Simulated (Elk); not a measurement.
# Electronic structure of magnetic KCoF3

How do the spin channels of KCoF3 fill?

Method: PBE with U = 3.50 eV on Co d; all-electron APW+lo, Dirac cores, scalar-relativistic bands, in Elk 11.2.3 (patched build).

### 1. Set-up

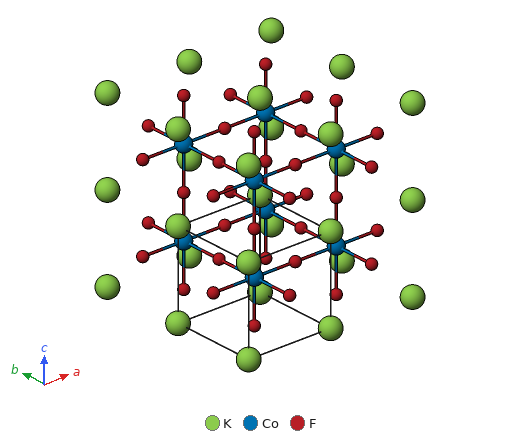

The starting structure, seen from a free direction (potassium green, cobalt blue, fluorine red). 2×2×2 cells are drawn. Some periodic images of atoms are drawn too.

### 2. The magnetic state

Bands and densities of states are read from a converged potential, so the magnetic state comes first.

This is the lowest of the starts that converged (ferro +).

The last three numbers of an atom's line are a seed field in its sphere. It points against the wanted moment and shrinks by the factor reducebf each loop.

File elk.in:

```
tasks
  0
  33
  73

xctype
  20

rgkmax
  7.0

nempty
  12

swidth
  0.001837

reducebf
  0.6

epsengy
  1e-05

maxscl
  100

lmaxi
  3

lmaxo
  10

lmaxapw
  10

spinpol
  .true.

sppath
  './'

avec
  7.69307505335 0.00000000000 0.00000000000
  0.00000000000 7.69307505335 0.00000000000
  0.00000000000 0.00000000000 7.69307505335

atoms
  3
  'K.in'
  1
  0.0000000000 0.0000000000 0.0000000000   0.000000 0.000000 0.000000
  'Co.in'
  1
  0.5000000000 0.5000000000 0.5000000000   0.000000 0.000000 -0.300000
  'F.in'
  3
  0.0000000000 0.5000000000 0.5000000000   0.000000 0.000000 0.000000
  0.5000000000 0.0000000000 0.5000000000   0.000000 0.000000 0.000000
  0.5000000000 0.5000000000 0.0000000000   0.000000 0.000000 0.000000

ngridk
  6 6 6

dft+u
  1 1
  2 2 0.128623 0.000000

plot3d
  0 0 0
  1 0 0
  0 1 0
  0 0 1
  21 21 21
```

On the command line:

```bash
$ OMP_NUM_THREADS=4 elk
```

Numbers of over 12 decimals in the logs are rounded to 6 here.

What it wrote:

```text
Warning(gndstate): core states of species 2 leak from the muffin-tin :   0.2484643913E-02

--- INFO.OUT ---
┌─────────────────────────┐
│ Elk code version 11.2.3 │
└─────────────────────────┘

All units are atomic (Hartree, Bohr, etc.)

┌─────────────────────────────────────────────────┐
│ Ground-state run starting from atomic densities │
└─────────────────────────────────────────────────┘

Lattice vectors :
   7.693075053       0.000000000       0.000000000
   0.000000000       7.693075053       0.000000000
   0.000000000       0.000000000       7.693075053

Species : 1 (K)
 parameters loaded from : K.in
 name : potassium
 nuclear charge    :   -19.00000000
 electronic charge :    19.00000000
 atomic mass :    71271.84090
 muffin-tin radius :    2.400000000
 number of radial points in muffin-tin :    993
 inner part over the whole radius :   0.9891652203E-02
 number on inner part of muffin-tin    :    697
 approximate nuclear radius :   0.6514746337E-04
 number of mesh points to nuclear radius :    319
 atomic positions (lattice), magnetic fields (Cartesian) :
  1 :   0.00000000  0.00000000  0.00000000    0.00000000  0.00000000  0.00000000

Species : 2 (Co)
 parameters loaded from : Co.in
 name : cobalt
 nuclear charge    :   -27.00000000
 electronic charge :    27.00000000
 atomic mass :    107428.6517
 muffin-tin radius :    2.070838651
 number of radial points in muffin-tin :    993
 inner part over the whole radius :   0.9963265420E-02
 number on inner part of muffin-tin    :    698
 approximate nuclear radius :   0.7243775530E-04
 number of mesh points to nuclear radius :    336
 atomic positions (lattice), magnetic fields (Cartesian) :
  1 :   0.50000000  0.50000000  0.50000000    0.00000000  0.00000000 -0.30000000

Species : 3 (F)
 parameters loaded from : F.in
 name : fluorine
 nuclear charge    :   -9.000000000
 electronic charge :    9.000000000
 atomic mass :    34631.97045
 muffin-tin radius :    1.725698876
 number of radial points in muffin-tin :    593
 inner part over the whole radius :   0.9906494023E-02
 number on inner part of muffin-tin    :    408
 approximate nuclear radius :   0.5278478738E-04
 number of mesh points to nuclear radius :    176
 atomic positions (lattice), magnetic fields (Cartesian) :
  1 :   0.00000000  0.50000000  0.50000000    0.00000000  0.00000000  0.00000000
  2 :   0.50000000  0.00000000  0.50000000    0.00000000  0.00000000  0.00000000
  3 :   0.50000000  0.50000000  0.00000000    0.00000000  0.00000000  0.00000000

Total number of atoms per unit cell :    5
Total muffin-tin volume :    159.6855262
 ratio of muffin-tin to unit cell volume :   0.3507241292

Spin treatment :
 spin-polarised
 global magnetic field (Cartesian) :    0.000000000       0.000000000       0.000000000
 collinear magnetisation in z-direction

Number of Bravais lattice symmetries :   48
Number of crystal symmetries         :   48
Crystal has inversion symmetry
Real symmetric eigensolver will be used

k-point grid :      6     6     6
k-point offset :    0.000000000       0.000000000       0.000000000
k-point set is reduced with full crystal symmetry group
Total number of k-points :       20

Muffin-tin radius times maximum |G+k| :    7.000000000
 using average radius
Maximum |G+k| for APW functions       :    3.627719195
Maximum (1/2)|G+k|²                   :    6.580173279
Maximum |G| for potential and density :    12.00000000
Constant for pseudocharge density :    7
 order of it for each species :   14  14  14
 order of it for pair densities of each species (exact exchange by exxq0 0: 18) :   14  11   7
Radial integration step length :    1

G-vector grid sizes :     30    30    30
Number of G-vectors :    13205

Maximum angular momentum used for
 APW functions            :   10
 outer part of muffin-tin :   10
 inner part of muffin-tin :    3

Number of empty states         :     60
Total number of valence states :    166
Total number of core states    :     28

Third-order local-orbitals added for an l without core states : T
Total number of local-orbitals :     63

Exchange-correlation functional :     20     0     0
 Perdew-Burke-Ernzerhof, Phys. Rev. Lett. 77, 3865 (1996)
 gradient requirement :    1
 generalised gradient approximation (GGA)

DFT+U calculation
 fully localised limit (FLL)
 see Phys. Rev. B 52, R5467 (1995)
 species : 2 (Co), l = 2, U =   0.12862300, J =   0.00000000

Smearing type :    3
 Fermi-Dirac
Smearing width :   0.1837000000E-02
Effective electronic temperature (K) :    580.0787206

Mixing type :    3
 Broyden mixing, J. Phys. A: Math. Gen. 17, L317 (1984)

Kohn-Sham potential initialised from atomic data

┌──────────────────────────────┐
│ Self-consistent loop started │
└──────────────────────────────┘

┌─────────────────┐
│ Loop number : 1 │
└─────────────────┘

Energies :
 Fermi                       :     0.13570347528853E-01
 sum of occupied eigenvalues :     -1314.5145828979
 electron kinetic            :      2323.3145782657
 core electron kinetic       :      2074.1804776862
 Coulomb                     :     -4494.3991841400
 Coulomb potential           :     -3465.0020709732
 nuclear-nuclear             :     -365.62399355826
 electron-nuclear            :     -4803.2570103303
 Hartree                     :      674.48181974858
 Madelung                    :     -2761.8981486534
 xc potential                :     -172.66957249400
 xc effective B-field        :    -0.181648
 external B-field            :      0.000000
 exchange                    :     -121.98053298995
 correlation                 :     -2.937842
 DFT+U                       :     0.358754
 electron entropic           :    -0.17940658456028E-02
 total energy                :     -2295.6460207971
 (external B-field energy excluded from total)

Density of states at Fermi energy :    164.4490451
 (states/Hartree/unit cell)

Estimated indirect band gap :   0.2198137927E-02
 from k-point 9 to k-point 13
Estimated direct band gap   :   0.2475397685E-02
 at k-point 7

Charges :
 core                        :    28.00000000
 valence                     :    45.00000000
 interstitial                :    4.328682972
 muffin-tins (core leakage)
  species : 1 (K)
   atom 1                    :    17.53488895     ( -0.1023886789E-06)
  species : 2 (Co)
   atom 1                    :    24.99351393     (  0.2468832684E-02)
  species : 3 (F)
   atom 1                    :    8.714304716     ( -0.2825527576E-06)
   atom 2                    :    8.714304716     ( -0.2825527576E-06)
   atom 3                    :    8.714304716     ( -0.2825527576E-06)
 total in muffin-tins        :    68.67131703
 total calculated charge     :    72.99753733
 total charge                :    73.00000000
 error                       :   0.2462671310E-02

Moments :
 interstitial                :   0.5620322462E-01
 muffin-tins
  species : 1 (K)
   atom 1                    :  -0.3605591266E-03
  species : 2 (Co)
   atom 1                    :    2.762124788
  species : 3 (F)
   atom 1                    :   0.6067772066E-01
   atom 2                    :   0.6067772066E-01
   atom 3                    :   0.6067772066E-01
 total in muffin-tins        :    2.943797391
 total moment                :    3.000000615

[... earlier loops left out ...]

┌──────────────────┐
│ Loop number : 19 │
└──────────────────┘

Energies :
 Fermi                       :     0.111064
 sum of occupied eigenvalues :     -1305.0049202460
 electron kinetic            :      2319.7560822106
 core electron kinetic       :      2073.7970768459
 Coulomb                     :     -4491.0039421502
 Coulomb potential           :     -3463.6306130452
 nuclear-nuclear             :     -365.62399355826
 electron-nuclear            :     -4797.7206947969
 Hartree                     :      672.34074620497
 Madelung                    :     -2759.1886356276
 xc potential                :     -160.94952224098
 xc effective B-field        :    -0.180867
 external B-field            :      0.000000
 exchange                    :     -121.52314420064
 correlation                 :     -2.938580
 DFT+U                       :     0.367408
 electron entropic           :    -0.15796071243229E-02
 total energy                :     -2295.3437564914
 (external B-field energy excluded from total)

Density of states at Fermi energy :    145.3718003
 (states/Hartree/unit cell)

Estimated indirect band gap :   0.2015879053E-02
 from k-point 10 to k-point 13
Estimated direct band gap   :   0.2367775701E-02
 at k-point 7

Charges :
 core                        :    28.00000000
 valence                     :    45.00000000
 interstitial                :    4.643680356
 muffin-tins (core leakage)
  species : 1 (K)
   atom 1                    :    17.60547579     ( -0.1015683324E-06)
  species : 2 (Co)
   atom 1                    :    25.12105162     (  0.2484643913E-02)
  species : 3 (F)
   atom 1                    :    8.543264077     ( -0.2825106034E-06)
   atom 2                    :    8.543264077     ( -0.2825106034E-06)
   atom 3                    :    8.543264077     ( -0.2825106034E-06)
 total in muffin-tins        :    68.35631964
 total calculated charge     :    72.99752069
 total charge                :    73.00000000
 error                       :   0.2479312924E-02

Moments :
 interstitial                :   0.3929303457E-01
 muffin-tins
  species : 1 (K)
   atom 1                    :  -0.8194843377E-03
  species : 2 (Co)
   atom 1                    :    2.740124669
  species : 3 (F)
   atom 1                    :   0.7380084052E-01
   atom 2                    :   0.7380084052E-01
   atom 3                    :   0.7380084052E-01
 total in muffin-tins        :    2.960707706
 total moment                :    3.000000741

┌──────────────────────────────┐
│ Self-consistent loop stopped │
└──────────────────────────────┘

Warning : core states of species 2 leak from the muffin-tin :   0.2484643913E-02

Wrote STATE.OUT
```

Wall time 17 min (4 threads of Intel Xeon at 2.50GHz (Skylake/Cascade Lake), shared host); peak memory 0.65 GiB.

Spin moment in the muffin-tin sphere by atom:

```csv
atom,spin moment in the muffin-tin sphere (μB)
K1,0.00
Co2,2.74
F3,0.07
F4,0.07
F5,0.07
```

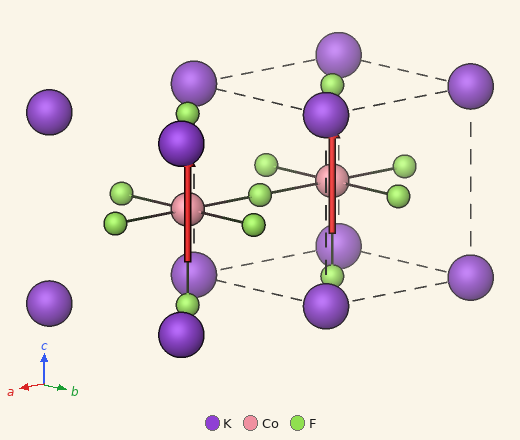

Spin moment in the muffin-tin sphere as arrows, the longest 2.74 μB. Up and down stand for the sign. Arrows give size and sign along the axis of quantisation, drawn up and down the page. 2×1×1 cells are drawn. Some periodic images of atoms are drawn too.

Read from the output:

```yaml
density_of_states_at_the_fermi_level: 5.342 states/eV/cell
moment_between_the_spheres: 0.03929 μB
magnetization: 3.000 μB
final_state: ferromagnetic
```

### 3. Levels along a path and on the mesh

The potential is kept. Point names follow a standard table for this cell's lattice and can differ from other conventions. The density of states is interpolated from the levels on the mesh (so its value at the Fermi level can differ from the smeared one of the ground-state run), and the bands are solved anew along a path of special points.

Changes to elk.in since step 2:

```diff
@@ -1,5 +1,5 @@
 tasks
-  0
-  33
-  73
+  10
+  20
+  15
 
@@ -53,3 +53,3 @@
   1
-  0.5000000000 0.5000000000 0.5000000000   0.000000 0.000000 -0.300000
+  0.5000000000 0.5000000000 0.5000000000   0.000000 0.000000 -0.000300
   'F.in'
@@ -67,7 +67,14 @@
 
-plot3d
-  0 0 0
-  1 0 0
-  0 1 0
-  0 0 1
-  21 21 21
+wplot
+  300 60 1
+  -0.35000 0.25000
+
+plot1d
+  7 84
+  0.00000000 0.00000000 0.00000000
+  0.00000000 0.50000000 0.00000000
+  0.50000000 0.50000000 0.00000000
+  0.00000000 0.00000000 0.00000000
+  0.50000000 0.50000000 0.50000000
+  0.00000000 0.50000000 0.00000000
+  0.50000000 0.50000000 0.50000000
```

On the command line:

```bash
$ OMP_NUM_THREADS=4 elk
```

What it wrote:

```text
┌─────────────────────────────────┐
│ Elk code version 11.2.3 started │
└─────────────────────────────────┘

Info(readinput): the functional depends on the density's gradient
 muffin-tin radial points multiplied by    2.00000
 (not where nrmtscf is given)

┌───────────────────┐
│ Current task : 10 │
└───────────────────┘
Info(checkmt): changed muffin-tin radius of species 2 (Co) from   2.4000 to   2.0708
Info(checkmt): changed muffin-tin radius of species 3 (F) from   2.0000 to   1.7257

Info(writedos):
 Total density of states written to TDOS.OUT

 Partial density of states written to PDOS_Sss_Aaaaa.OUT
 for all species and atoms

 Spin-quantisation axis :    0.000000000       0.000000000       1.000000000

 Eigenvalues of a random matrix symmetrised with the site
 symmetries in the Yₗₘ basis written to ELMIREP.OUT for all
 species and atoms. Degenerate eigenvalues correspond to
 irreducible representations of each site symmetry group

 Interstitial density of states written to IDOS.OUT

 Fermi energy is at zero in plots

 DOS units are states/Hartree/unit cell

┌───────────────────┐
│ Current task : 20 │
└───────────────────┘

Info(bandstr):
 Band structure plot written to BAND.OUT

 Fermi energy is at zero in plot

 Vertex location lines written to BANDLINES.OUT

┌───────────────────┐
│ Current task : 15 │
└───────────────────┘

Info(writelsj):
 muffin-tin L, S and J expectation values written to LSJ.OUT

┌──────────────────┐
│ Elk code stopped │
└──────────────────┘
```

Run time: 5.1 min. Hardware: 4 threads; peak memory 1.1 GiB.

The electronic bands at the labelled points (eV, zero at the Fermi level; # counts the bands kept):

```csv
point,up #11,up #12,up #13,up #14,down #10,down #11,down #12,down #13
Γ,-3.94,-3.71,-3.71,-3.71,-0.58,-0.58,-0.58,2.72
X,-3.70,-2.77,-2.77,-2.44,-0.56,-0.05,-0.05,2.73
M,-2.79,-2.79,-2.65,-1.06,-0.05,-0.05,0.22,2.91
Γ,-3.94,-3.71,-3.71,-3.71,-0.58,-0.58,-0.58,2.72
R,-2.58,-2.58,-1.06,-1.06,0.24,0.24,0.24,4.32
X,-3.70,-2.77,-2.77,-2.44,-0.56,-0.05,-0.05,2.73
R,-2.58,-2.58,-1.06,-1.06,0.24,0.24,0.24,4.32
```

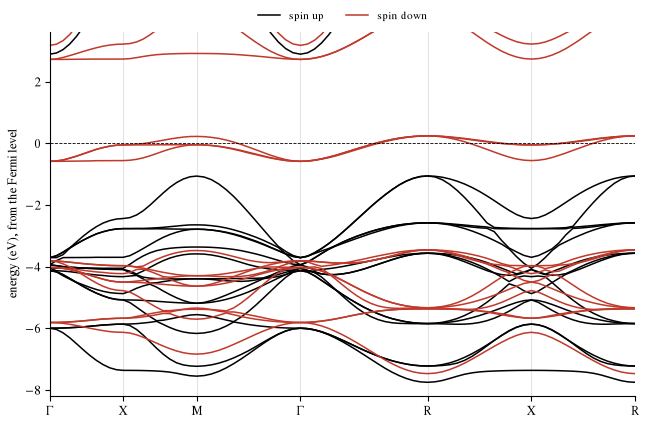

Electronic bands along the path; the two colours are the two spins.

The density of states has structure finer than the step of the table below, so its rows give means over 1 eV, whole bins alone (the curve runs from -9.52 to 6.75 eV). Peaks (eV: height): up -7.1: 2.49, -5.2: 2.83, -4.3: 6.17, -2.8: 7.73; down -5.4: 7.34, -4.5: 3.46, -3.9: 6.81, -0.1: 6.96; K1 p up -5.4: 0.0334, -4.3: 0.0406, -2.7: 0.011, 6.0: 0.0115; K1 p down -5.4: 0.0362, -4.9: 0.0351, -4.0: 0.0318; Co2 d up -7.1: 0.860, -2.8: 5.13.

Density of states against energy, zero at the Fermi level; means over each step; 7 of 8 lines; values in states/eV/cell:

```csv
energy (eV),up,down,K1 p up,K1 p down,Co2 d up,Co2 d down,F3 p up
-9,0,0,0,0,0,0,0
-8,0.0864,7.8e-5,4.8e-6,0,0.00892,0,0.0170
-7,1.66,0.563,0.00188,1.0e-4,0.445,0.00808,0.296
-6,2.15,1.68,0.0161,0.00807,0.362,0.0542,0.429
-5,2.05,3.00,0.0193,0.0284,0.482,0.189,0.385
-4,3.36,3.69,0.0125,0.0161,0.413,0.0417,0.806
-3,3.64,0.0644,0.00425,8.7e-6,2.43,2.0e-5,0.315
-2,0.787,0,1.3e-4,0,0.446,0,0.0963
-1,0.274,0.0795,0,0,0.149,0.0705,0.0373
0,0,2.92,0,4.0e-4,0,2.52,0
1,0,0,0,0,0,0,0
2,0,0,0,0,0,0,0
3,0.0139,1.23,6.1e-5,7.2e-4,0,1.07,1.7e-4
4,0.108,0.845,0.00118,0.00113,1.9e-4,0.641,0.00276
5,0.235,0.172,0.00453,0.00274,0.00105,0.00637,0.00941
6,0.431,0.346,0.0101,0.00818,0.00285,0.0141,0.0209
```

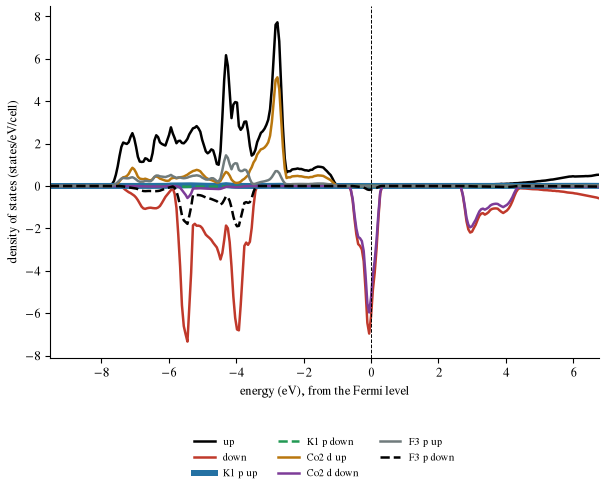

Density of states, plotted against energy. Down spins are drawn negative.

### 4. Summary of results

```json
{
 "state": "ferromagnetic",
 "largest moment": "2.74 μB"
}
```

What this shows: Right at the Fermi level (the table gives means over its steps) the density of states is 0 states/eV a cell for spin up and 6.1 for spin down: one channel has a gap there. Within the window shown, the centres of the Co2 d states of the two spins lie 4.6 eV apart, a rough measure of the splitting of the spins, to which the U adds. The state is the lowest of the starts that converged; no opposed start was among them. These are Kohn–Sham levels without spin–orbit coupling. Under a U a part-filled d shell can order its orbitals; no such lower state was searched for, and the cell's symmetry can forbid it.

[Logs and program files are shortened in this print: banners, set-up blocks, solver, clock and traceback lines can be left out without a mark of their own.]

[Logs are printed without paths, hosts, clocks, repeated set-up lines and the standing remarks that a program may print on its own settings, such as how far it seeks lower states.]

[Hosts, paths, dates, database ids (printed as entryN), source tags and the programs' standing remarks are cut or masked in the printed files.]

[Where a cell is said to come from a database of computed structures, the database is the Materials Project.]
